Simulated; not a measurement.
# Phonons of TiO2 (Anatase, I4_1/amd) against volume, part 3 of 3

Aim: how do the optical modes of TiO2 (Anatase, I4_1/amd) move with volume?

DFT PBEsol, scalar-relativistic, plane waves, PAW; PAW set soft_1.

So far, mean high-frequency dielectric constant: step 4 (zone-centre response at rest) 6.66.

### 6. Modes of this member: 1.06 times the volume at rest

The zone-centre modes follow for 1.06 times the volume at rest, with the response to a field.

Input file input.yaml:

```yaml
crystal:
  lattice:
    - [-1.9054018705, 1.9054018705, 4.9558707626]
    - [1.9054018705, -1.9054018705, 4.9558707626]
    - [1.9054018705, 1.9054018705, -4.9558707626]
  atoms:
    - { symbol: O, position: [0.2032901834, 0.2032901834, 0.0] }
    - { symbol: O, position: [0.9532901834, 0.4532901834, 0.5] }
    - { symbol: O, position: [0.5467098166, 0.0467098166, 0.5] }
    - { symbol: O, position: [0.7967098166, 0.7967098166, 0.0] }
    - { symbol: Ti, position: [0.0, 0.0, 0.0] }
    - { symbol: Ti, position: [0.75, 0.25, 0.5] }
kpoints:
  mp_grid: { grid: [12, 12, 12] }
hamiltonian:
  xc: pbesol
  pseudopotentials: { kind: paw, paw: { folder: soft_1 }, xc_functional: pbe }
scf:
  occupations: { method: fixed }
output:
  eigenvalues: true
phonons:
  method: dfpt
  dielectric: true
  rigid_motions: translations
```

Command:

```console
$ dft run input.yaml --threads 8 --pin off --max-ram 16384MiB --backend cpu --events-out ev --progress --plain --runs-dir out
```

Numbers of over 12 decimals in the logs are rounded to 6 here.

What it wrote:

```text
[...]
Crystal: 6 atoms, lattice volume = 71.970 Å³
Basis set: ecut = 420 eV, 1373 PW (Γ), exchange–correlation on 80×80×80 points (8 copies of the dense FFT grid, shifted against one another)
Bands: 30, of which v1, the nominal top of the filled ones, is band 24 counted from 1 (23 counted from 0)
Symmetry: 16 space group operations
k-points: 868 of 1728 (irreducible under 1 space group operation, time reversal used)
[...]
SCF iter   1: F=—  HF=-7199.845229 eV  |F-HF|=—  |Δ(HF+E_count)|=         —  Δρ=4.96e-2  dr2=1.91e0  ethr=3.10e-3  ⟨swp⟩=3.2  Hψ=82774  notcnv=0  defer=1593
[...]
SCF iter  11: F=-7199.623247 eV  HF=-7199.623247 eV  |F-HF|=4.00e-11  |Δ(HF+E_count)|=  4.61e-10  Δρ=3.27e-7  dr2=7.57e-11  ethr=1.00e-12  ⟨swp⟩=10.3  Hψ=152297  notcnv=0
SCF 1 converged in 11 iterations: F = -7199.623247 eV  dr2 = 7.57e-11
[...]
Bands: 25, of which v1, the nominal top of the filled ones, is band 24 counted from 1 (23 counted from 0)
k-points: 159 of 1728
[...]
Eigensolver: Dense (159 Hₖ)
SCF iter   1: F=—  HF=-7199.605796 eV  |F-HF|=—  |Δ(HF+E_count)|=         —  Δρ=2.79e-4  dr2=1.28e-5  ethr=1.00e-1
[...]
SCF iter   4: F=-7199.605800 eV  HF=-7199.605800 eV  |F-HF|=2.00e-8  |Δ(HF+E_count)|=   2.15e-7  Δρ=8.72e-6  dr2=5.83e-8  ethr=2.95e-9
SCF 1 converged in 4 iterations: F = -7199.605800 eV  dr2 = 5.83e-8
[...]
SCF converged after 11 iterations
Free energy (F): -7199.623247 eV
[...]
Internal energy: -7199.623247 eV  (E = F + TS)
E sigma→0 (E₀):  -7199.623247 eV
Fermi energy:    6.388033 eV
[...]
--- Band table (eV; the first three rows and the last of 868) ---
  k-point 0: bands = [... 20 lower, 5.6068, 5.6233, 6.0629, 6.0629, 8.5308, 9.1453, 10.4381, 10.4381, ... 2 higher]
  k-point 1: bands = [... 20 lower, 5.4768, 5.6662, 5.7373, 6.1407, 8.8211, 9.1932, 10.1240, 10.2341, ... 2 higher]
  k-point 2: bands = [... 20 lower, 5.0926, 5.2129, 5.7915, 6.2653, 9.2376, 9.4135, 9.6521, 10.0307, ... 2 higher]
  k-point 867: bands = [... 20 lower, 5.2345, 5.2345, 6.3598, 6.3598, 8.8286, 8.8286, 10.0956, 10.0956, ... 2 higher]
[...]
ASR residual: 1.307e-4 → 0.000e0 eV/Å²; symmetrization residual: 2.002e-5 eV/Å²
  ASR residual per site (eV/Å²): 1.31e-4 1.31e-4 1.31e-4 1.31e-4 1.15e-4 1.15e-4
[...]
ε∞ (high-frequency dielectric tensor):
        6.885715    -0.000000     0.000000
       -0.000000     6.885715    -0.000000
        0.000000    -0.000000     6.431467
  ε⁰ (static dielectric tensor: ions relaxed, cell fixed):
      117.832643    -0.000000    -0.000000
       -0.000000   117.832643    -0.000000
       -0.000000    -0.000000    35.623934
  ε⁰ − ε∞ (ionic part):
      110.946928    -0.000000    -0.000000
       -0.000000   110.946928    -0.000000
       -0.000000    -0.000000    29.192467
[...]
Born effective charges Z* (e; rows j = field, columns β = displacement):
    site 0:
        -1.07471    0.00000   -0.00000
         0.00000   -5.38222    0.00000
         0.00000    0.00000   -2.88775
    site 1:
        -5.38222   -0.00000   -0.00000
         0.00000   -1.07471    0.00000
        -0.00000    0.00000   -2.88775
    site 2:
        -1.07471    0.00000   -0.00000
         0.00000   -5.38222    0.00000
         0.00000    0.00000   -2.88775
    site 3:
        -5.38222    0.00000   -0.00000
         0.00000   -1.07471    0.00000
        -0.00000    0.00000   -2.88775
    site 4:
         6.45692   -0.00000    0.00000
        -0.00000    6.45692   -0.00000
         0.00000   -0.00000    5.77551
    site 5:
         6.45692   -0.00000    0.00000
        -0.00000    6.45692   -0.00000
         0.00000   -0.00000    5.77551
  Z* charge neutrality: 5.966e-3 e pre-enforcement
  solved inside a basis spanned on kpoints, on 12×12×12 k-points, its susceptibility summed on 12×12×16: ε∞ is read to err by 2.1e-2, Z* by 2.2e-2 e (field_mesh: kpoints solves on kpoints); Z* is corrected for what the basis lacks
  optical modes at Γ without the LO–TO term, one row a degenerate level:
      ω (cm⁻¹)  modes    IR ((D/Å)²/amu)
         82.80      2             0.0000
        174.11      2           218.7962
        185.19      2             0.0000
        285.43      1            80.2546
        339.58      1             0.0000
        361.69      2            35.3344
        462.02      1             0.0000
        483.69      1             0.0000
        507.59      1             0.0000
        573.97      2             0.0000
  optical modes at Γ + LO–TO along q̂ = [1.0000, 0.0000, 0.0000]:
      ω (cm⁻¹)  modes    IR ((D/Å)²/amu)
         82.80      2             0.0000
        174.11      1           109.3981
        185.19      2             0.0000
[...]
optical modes at Γ + LO–TO along q̂ = [0.0000, 1.0000, 0.0000]:
      ω (cm⁻¹)  modes    IR ((D/Å)²/amu)
[...]
573.97      2             0.0000
        770.52      1           126.3932
  optical modes at Γ + LO–TO along q̂ = [0.0000, 0.0000, 1.0000]:
      ω (cm⁻¹)  modes    IR ((D/Å)²/amu)
         82.80      2             0.0000
        174.11      2           218.7962
        185.19      2             0.0000
        339.58      1             0.0000
        361.69      2            35.3344
        462.02      1             0.0000
        483.69      1             0.0000
        507.59      1             0.0000
        573.97      2             0.0000
        671.77      1            80.2546
```

Elapsed: 11 min, on 8 threads of Arm Neoverse N1, shared host; peak memory 7.3 GiB.

This step gave:

* sum-rule residual before enforcement: 1.31e-4 eV/Å²
* miss of the charge sum rule: 0.005966 e
* estimated error of the dielectric tensor: 0.02123
* estimated error of the Born charges: 0.02179 e
* highest optical mode at the zone centre (no LO-TO term): 574.0 cm⁻¹
* lowest optical zone-centre mode: 82.8 cm⁻¹
* mean high-frequency dielectric constant: 6.734
* largest Born charge (third of the trace): 6.230 e
* mean static dielectric constant: 90.43
* top of the zone-centre spectrum with the field: 770.5 cm⁻¹

Without the LO-TO term. Patterns of degenerate modes are one choice out of their space. The modes at Γ (shares of kinetic energy by element, %):

| mode | frequency (cm⁻¹) | symmetry | O % | Ti % |
| --- | --- | --- | --- | --- |
| 1 | 0.0 | acoustic | 40 | 60 |
| 2 | 0.0 | acoustic | 40 | 60 |
| 3 | 0.0 | acoustic | 40 | 60 |
| 4 | 82.8 | Eg | 0 | 100 |
| 5 | 82.8 | Eg | 0 | 100 |
| 6 | 174.1 | Eu | 60 | 40 |
| 7 | 174.1 | Eu | 60 | 40 |
| 8 | 185.2 | Eg | 100 | 0 |
| 9 | 185.2 | Eg | 100 | 0 |
| 10 | 285.4 | A2u | 60 | 40 |
| 11 | 339.6 | B1g | 8 | 92 |
| 12 | 361.7 | Eu | 100 | 0 |
| 13 | 361.7 | Eu | 100 | 0 |
| 14 | 462.0 | B1g | 92 | 8 |
| 15 | 483.7 | A1g | 100 | 0 |
| 16 | 507.6 | B2u | 100 | 0 |
| 17 | 574.0 | Eg | 100 | 0 |
| 18 | 574.0 | Eg | 100 | 0 |

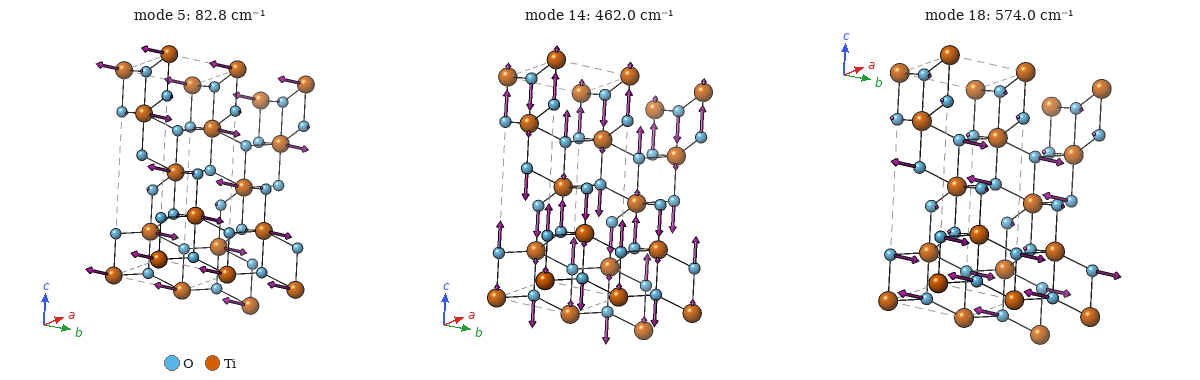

Displacement patterns of modes 5, 14 and 18 at Γ; arrows are exaggerated. 1×2×1 conventional cells are drawn. Some periodic images of atoms are drawn too.

Transverse modes. Lines of the infrared spectrum (strongest = 100):

| position (cm⁻¹) | label | relative intensity |
| --- | --- | --- |
| 83 | Eg | 0.0 |
| 174 | Eu | 100 |
| 185 | Eg | 0.0 |
| 285 | A2u | 37 |
| 340 | B1g | 0.0 |
| 362 | Eu | 16 |
| 462 | B1g | 0.0 |
| 484 | A1g | 0.0 |
| 508 | B2u | 0.0 |
| 574 | Eg | 0.0 |

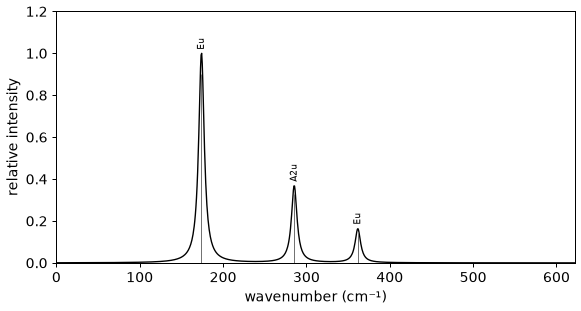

The infrared spectrum, broadened with Lorentzians of width 8 cm⁻¹; bars mark the lines.

Without the LO-TO term the lowest optical mode is real, 82.8 cm⁻¹, and the highest lies at 574.0 cm⁻¹.

### 7. Relaxation of a member: 0.9 times the volume at rest

The cell is set to 0.9 times the volume at rest, and shape and atoms relax at that volume.

input.yaml, the sections that differ from step 6:

```yaml
crystal:
  lattice:
    - [-1.8548124165, 1.8548124165, 4.4404788116]
    - [1.8548124165, -1.8548124165, 4.4404788116]
    - [1.8548124165, 1.8548124165, -4.4404788116]
  atoms:
    - { symbol: O, position: [0.2165158869, 0.2165158869, 0.0] }
    - { symbol: O, position: [0.9665158869, 0.4665158869, 0.5] }
    - { symbol: O, position: [0.5334841131, 0.0334841131, 0.5] }
    - { symbol: O, position: [0.7834841131, 0.7834841131, 0.0] }
    - { symbol: Ti, position: [0.0, 0.0, 0.0] }
    - { symbol: Ti, position: [0.75, 0.25, 0.5] }
output:
  forces: true
  stress: true
  eigenvalues: true
relax:
  adjacent_minimum: "off"
  f_tol: 0.001
  max_steps: 60
  cell: { stress_tol: 0.01, fix: [volume] }
# kpoints, hamiltonian, scf: as in step 6
# phonons: removed
```

What it wrote:

```text
[...]
Crystal: 6 atoms, lattice volume = 61.107 Å³
Basis set: ecut = 420 eV, 1203 PW (Γ), exchange–correlation on 72×72×72 points (8 copies of the dense FFT grid, shifted against one another)
Bands: 30, of which v1, the nominal top of the filled ones, is band 24 counted from 1 (23 counted from 0)
Symmetry: 16 space group operations
[...]
k-points: 163 of 1728
[...]
cell:  # Å, volume = 61.1068 Å³
    - [-1.865130, 1.865130, 4.391485]
    - [1.865130, -1.865130, 4.391485]
    - [1.865130, 1.865130, -4.391485]
  atoms:
    - { symbol: O, position: [0.219365, 0.219365, 0] }
    - { symbol: O, position: [0.969365, 0.469365, 0.500000] }
    - { symbol: O, position: [0.530635, 0.030635, 0.5] }
    - { symbol: O, position: [0.780635, 0.780635, 0] }
    - { symbol: Ti, position: [0, 0, 0] }
    - { symbol: Ti, position: [0.750000, 0.250000, 0.500000] }
[key lines of the parts left out:]
SCF converged after 5 iterations
Free energy (F): -7199.328273 eV
Fermi energy:    8.777345 eV
P = ⅓ Tr σ = 21.0342 GPa (210.342 kbar)
```

Run time: 39 s. Hardware: 8 threads; peak memory 0.62 GiB.

The steps of the relaxation:

| step | energy less that of the first step (eV) | largest force component (eV/Å) | pressure (GPa) | volume (Å³) |
| --- | --- | --- | --- | --- |
| 1 | 0.0000 | 0.1646 | 23.09 | 61.11 |
| 2 | -0.0044 | 0.0955 | 22.45 | 61.11 |
| 3 | -0.0073 | 0.0557 | 20.89 | 61.11 |
| 4 | -0.0076 | 0.0703 | 20.85 | 61.11 |
| 5 | -0.0082 | 0.0004 | 21.08 | 61.11 |
| 6* | -0.0085 | 0.0001 | 21.09 | 61.11 |
| 7 | -0.0085 | 0.0001 | 21.03 | 61.11 |
| 8* | -0.0085 | 0.0001 | 21.03 | 61.11 |

Relaxation steps marked * repeat the geometry before them on a plane-wave basis chosen anew for their cell, so energy and pressure can jump there.

The run keeps the 16 symmetry operations that it works with, so distortions that break them were not tested.

| conventional cell, symmetrised | before | after | change |
| --- | --- | --- | --- |
| a (Å) | 3.710 | 3.730 | +0.6 % |
| b (Å) | 3.710 | 3.730 | +0.6 % |
| c (Å) | 8.881 | 8.783 | -1.1 % |
| volume (Å³/atom) | 10.18 | 10.18 | +0.0 % |

The atoms that moved most (Å, as changes of fractional coordinates times the final cell):

| atom | dx | dy | dz | length |
| --- | --- | --- | --- | --- |
| O3 | 0.000 | 0.000 | -0.025 | 0.025 |
| O4 | 0.000 | 0.000 | -0.025 | 0.025 |
| O1 | 0.000 | 0.000 | 0.025 | 0.025 |
| O2 | 0.000 | 0.000 | 0.025 | 0.025 |

Final coordinates:

```xyz
6
Lattice="-1.8651 1.8651 4.3915 1.8651 -1.8651 4.3915 1.8651 1.8651 -4.3915" Properties=species:S:1:pos:R:3 pbc="T T T"
O     0.0000    0.0000    1.9267
O     0.0000    1.8651    4.1224
O     0.0000    1.8651    0.2691
O     0.0000    0.0000    6.8563
Ti    0.0000    0.0000    0.0000
Ti    0.0000    1.8651    2.1957
```

Numbers from this step:

| Item | Value |
| --- | --- |
| pressure | 21.03 GPa |
| gap on the k-mesh | 1.870 eV |
| volume per atom | 10.18 Å³ |

The largest force component left is 0.062 meV/Å, at a pressure of 21.03 GPa.

### 8. Zone-centre modes of the member: 0.9 times the volume at rest

The zone-centre modes follow for 0.9 times the volume at rest, with the response to a field.

input.yaml, the sections that differ from step 7:

```yaml
crystal:
  lattice:
    - [-1.8651303748, 1.8651303748, 4.3914849758]
    - [1.8651303748, -1.8651303748, 4.3914849758]
    - [1.8651303748, 1.8651303748, -4.3914849758]
  atoms:
    - { symbol: O, position: [0.2193650158, 0.2193650158, 0.0] }
    - { symbol: O, position: [0.9693650158, 0.4693650158, 0.5] }
    - { symbol: O, position: [0.5306349842, 0.0306349842, 0.5] }
    - { symbol: O, position: [0.7806349842, 0.7806349842, 0.0] }
    - { symbol: Ti, position: [0.0, 0.0, 0.0] }
    - { symbol: Ti, position: [0.75, 0.25, 0.5] }
output:
  eigenvalues: true
phonons:
  method: dfpt
  dielectric: true
  rigid_motions: translations
# kpoints, hamiltonian, scf: as in step 7
# relax: removed
```

What it wrote:

```text
[...]
Crystal: 6 atoms, lattice volume = 61.107 Å³
Basis set: ecut = 420 eV, 1211 PW (Γ), exchange–correlation on 72×72×72 points (8 copies of the dense FFT grid, shifted against one another)
Bands: 30, of which v1, the nominal top of the filled ones, is band 24 counted from 1 (23 counted from 0)
Symmetry: 16 space group operations
k-points: 868 of 1728 (irreducible under 1 space group operation, time reversal used)
[...]
ω (cm⁻¹)  modes    IR ((D/Å)²/amu)
[...]
optical modes at Γ + LO–TO along q̂ = [0.0000, 1.0000, 0.0000]:
      ω (cm⁻¹)  modes    IR ((D/Å)²/amu)
[...]
optical modes at Γ + LO–TO along q̂ = [0.0000, 0.0000, 1.0000]:
      ω (cm⁻¹)  modes    IR ((D/Å)²/amu)
[...]
557.37      1             0.0000
        586.10      1             0.0000
        679.22      2             0.0000
        764.77      1            74.4859
[key lines of the parts left out:]
SCF converged after 10 iterations
Free energy (F): -7199.328273 eV
Fermi energy:    8.777345 eV
```

It took 8 min on 8 threads; peak memory 6.7 GiB; 59 min of CPU time.

Numbers from this step:

| Quantity | Value |
| --- | --- |
| sum-rule residual before enforcement | 1.07e-4 eV/Å² |
| miss of the charge sum rule | 0.001916 e |
| estimated error of the dielectric tensor | 0.02109 |
| estimated error of the Born charges | 0.02167 e |
| highest optical mode at the zone centre (no LO-TO term) | 679.2 cm⁻¹ |
| lowest optical zone-centre mode | 151.5 cm⁻¹ |
| mean high-frequency dielectric constant | 6.735 |
| largest Born charge (third of the trace) | 6.327 e |
| mean static dielectric constant | 39.69 |
| top of the zone-centre spectrum with the field | 947.9 cm⁻¹ |

Without the LO-TO term. Patterns of degenerate modes are one choice out of their space. The modes at Γ (shares of kinetic energy by element, %):

| mode | frequency (cm⁻¹) | symmetry | O % | Ti % |
| --- | --- | --- | --- | --- |
| 1 | 0.0 | acoustic | 40 | 60 |
| 2 | 0.0 | acoustic | 40 | 60 |
| 3 | 0.0 | acoustic | 40 | 60 |
| 4 | 151.5 | Eg | 81 | 19 |
| 5 | 151.5 | Eg | 81 | 19 |
| 6 | 195.7 | Eg | 21 | 79 |
| 7 | 195.7 | Eg | 21 | 79 |
| 8 | 229.4 | Eu | 69 | 31 |
| 9 | 229.4 | Eu | 69 | 31 |
| 10 | 403.2 | A2u | 60 | 40 |
| 11 | 413.3 | B1g | 7 | 93 |
| 12 | 542.6 | Eu | 91 | 9 |
| 13 | 542.6 | Eu | 91 | 9 |
| 14 | 555.0 | A1g | 100 | 0 |
| 15 | 557.4 | B1g | 93 | 7 |
| 16 | 586.1 | B2u | 100 | 0 |
| 17 | 679.2 | Eg | 98 | 2 |
| 18 | 679.2 | Eg | 98 | 2 |

Transverse modes. Lines of the infrared spectrum (strongest = 100):

| position (cm⁻¹) | label | relative intensity |
| --- | --- | --- |
| 152 | Eg | 0.0 |
| 196 | Eg | 0.0 |
| 229 | Eu | 53 |
| 403 | A2u | 42 |
| 413 | B1g | 0.0 |
| 543 | Eu | 100 |
| 555 | A1g | 0.0 |
| 557 | B1g | 0.0 |
| 586 | B2u | 0.0 |
| 679 | Eg | 0.0 |

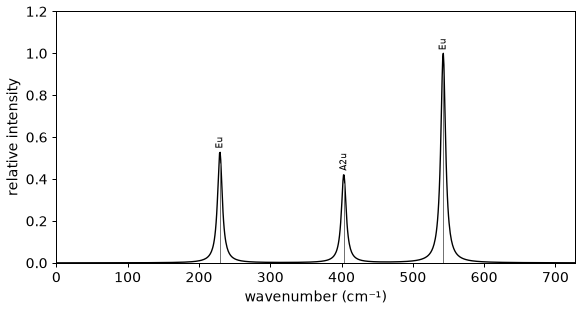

The infrared spectrum, broadened with Lorentzians of width 8 cm⁻¹; bars mark the lines.

Without the LO-TO term the lowest optical mode is real, 151 cm⁻¹, and the highest lies at 679.2 cm⁻¹.

### 9. The series together

The members are set side by side, also those not shown above.

Each row is one cell with its response, relaxed at fixed volume as far as symmetry leaves anything free; energies are extrapolated to zero smearing, and E0 is that at rest; the axis is the Cartesian z axis of the cell; shape and atoms are relaxed in each cell where symmetry leaves them free. State of the crystal along the series:

| volume ratio | V (Å³/atom) | pressure (GPa) | E - E0 (meV/atom) | first cell vector (Å) | third cell vector (Å) | gap on mesh (eV) | ε∞ along the axis | ε∞ across the axis, mean | ε0 along the axis | ε0 across the axis, mean | largest Born charge in size, a third of the trace (e) | top mode with the field, highest of q along x, y and z (cm⁻¹) |
| --- | --- | --- | --- | --- | --- | --- | --- | --- | --- | --- | --- | --- |
| 0.9 | 10.18 | 21.03 | 70.72 | 5.123 | 5.123 | 1.87 | 6.157 | 7.024 | 22.15 | 48.47 | 6.327 | 947.9 |
| 0.92 | 10.41 | 16.32 | 44.39 | 5.195 | 5.195 | 1.942 | 6.162 | 6.958 | 23.31 | 49.06 | 6.323 | 928.6 |
| 0.94 | 10.64 | 11.89 | 24.49 | 5.268 | 5.268 | 2 | 6.178 | 6.91 | 24.59 | 50.26 | 6.315 | 908.3 |
| 0.96 | 10.86 | 7.707 | 10.68 | 5.338 | 5.338 | 2.047 | 6.204 | 6.877 | 25.97 | 52.35 | 6.304 | 887 |
| 0.98 | 11.09 | 3.746 | 2.617 | 5.407 | 5.407 | 2.087 | 6.238 | 6.859 | 27.49 | 55.74 | 6.29 | 864.8 |
| 0.99 | 11.2 | 1.845 | 0.6406 | 5.439 | 5.439 | 2.102 | 6.258 | 6.854 | 28.3 | 58.18 | 6.282 | 853.4 |
| 1 | 11.32 | 1.83e-4 | 0 | 5.471 | 5.471 | 2.115 | 6.279 | 6.852 | 29.17 | 61.27 | 6.274 | 841.8 |
| 1.02 | 11.54 | -3.514 | 2.507 | 5.532 | 5.532 | 2.134 | 6.325 | 6.856 | 31.06 | 70.33 | 6.259 | 818.2 |
| 1.04 | 11.77 | -6.788 | 9.806 | 5.588 | 5.588 | 2.142 | 6.376 | 6.867 | 33.2 | 86.14 | 6.244 | 794.4 |
| 1.06 | 11.99 | -9.817 | 21.56 | 5.641 | 5.641 | 2.143 | 6.431 | 6.886 | 35.62 | 117.8 | 6.23 | 770.5 |

Without the LO-TO term; each mode is tracked from rest by its pattern, and modes that stay within 0.3 cm⁻¹ of each other stand once; shape and atoms are relaxed in each cell where symmetry leaves them free. Optical modes along the series:

| V (Å³/atom) | mode 4 Eg (cm⁻¹) | mode 6 Eg (cm⁻¹) | mode 8 Eu (cm⁻¹) | mode 10 A2u (cm⁻¹) | mode 11 B1g (cm⁻¹) | mode 12 Eu (cm⁻¹) | mode 14 B1g (cm⁻¹) | mode 15 A1g (cm⁻¹) | mode 16 B2u (cm⁻¹) | mode 17 Eg (cm⁻¹) |
| --- | --- | --- | --- | --- | --- | --- | --- | --- | --- | --- |
| 10.18 | 151.5 | 195.7 | 229.4 | 403.2 | 413.3 | 542.6 | 557.4 | 555 | 586.1 | 679.2 |
| 10.41 | 149.4 | 184.8 | 231.6 | 388.5 | 404.9 | 518.1 | 542.7 | 547 | 577.4 | 668.6 |
| 10.64 | 149 | 174.8 | 233.1 | 373.7 | 397.1 | 493.2 | 528.5 | 538.9 | 568.1 | 657.6 |
| 10.86 | 148.7 | 166.9 | 233.6 | 358.9 | 389.6 | 468 | 514.7 | 530.5 | 558.4 | 645.7 |
| 11.09 | 143.9 | 164.8 | 232.3 | 344 | 381.7 | 442.9 | 501.8 | 521.6 | 548.3 | 632.9 |
| 11.2 | 139.4 | 166.2 | 230.5 | 336.6 | 377.5 | 430.5 | 495.8 | 517.1 | 543.2 | 626.1 |
| 11.32 | 133.9 | 168.3 | 227.8 | 329.2 | 373 | 418.4 | 490 | 512.4 | 538 | 619 |
| 11.54 | 120.7 | 173.7 | 218.3 | 314.5 | 363 | 395.9 | 479.5 | 502.9 | 527.7 | 604.4 |
| 11.77 | 104.2 | 179.5 | 201.4 | 299.9 | 351.8 | 376.6 | 470.2 | 493.3 | 517.5 | 589.3 |
| 11.99 | 82.8 | 185.2 | 174.1 | 285.4 | 339.6 | 361.7 | 462 | 483.7 | 507.6 | 574 |

From cubic fits (parabolas where under five rows exist) of ln ω and P against ln V through the rows within about 4 % of rest: γ = −d ln ω / d ln V and dω/dP = γ ω / B. Slopes at rest:

| mode | fitted frequency at rest (cm⁻¹) | Grüneisen parameter γ | dω/dP (cm⁻¹/GPa) |
| --- | --- | --- | --- |
| mode 4 Eg | 134.1 | 4.4 | 3.24 |
| mode 6 Eg | 168.2 | -1.43 | -1.32 |
| mode 8 Eu | 227.9 | 1.45 | 1.81 |
| mode 10 A2u | 329.2 | 2.25 | 4.07 |
| mode 11 B1g | 373 | 1.25 | 2.56 |
| mode 12 Eu | 418.4 | 2.84 | 6.53 |
| mode 14 B1g | 490 | 1.14 | 3.08 |
| mode 15 A1g | 512.4 | 0.92 | 2.58 |
| mode 16 B2u | 538 | 0.96 | 2.85 |
| mode 17 Eg | 619 | 1.16 | 3.94 |

### 10. Outcome

```
members                                                          : 10
highest optical mode at the zone centre (no LO-TO term), at rest : 619.0 cm⁻¹
bulk modulus at rest                                             : 182 GPa
mode 14 B1g, γ                                                   : 1.14
mode 15 A1g, γ                                                   : 0.92
mode 16 B2u, γ                                                   : 0.96
mode 17 Eg, γ                                                    : 1.16
```

What this shows: The series spans -9.8 to 21.0 GPa, and the slope at rest gives a bulk modulus of 182 GPa. Among the modes in the table of slopes γ runs from -1.43 (mode 6 Eg) to 4.40 (mode 4 Eg). A negative γ means that the mode softens under pressure. ε∞ along z is 6.28 at rest, with d ln ε∞ / d ln V = 0.35. One k mesh and one cutoff serve the ground states and modes of all volumes; the field response picks its own mesh. These are harmonic frequencies at zero temperature: anharmonic shifts, linewidths and thermal expansion are left out. The PAW files were made for PBE; the program adapts parts of them to the functional of the run, but their partial waves stay those of PBE, an approximation that was not tested in this session. Only the zone centre was solved, so an instability at another wavevector cannot show here.

[Logs are printed without paths, hosts, clocks, repeated set-up lines and the standing remarks that a program may print on its own settings, such as how far it seeks lower states.]

[Hosts, paths, dates, database ids (printed as entryN), source tags and the programs' standing remarks are cut or masked in the printed files.]
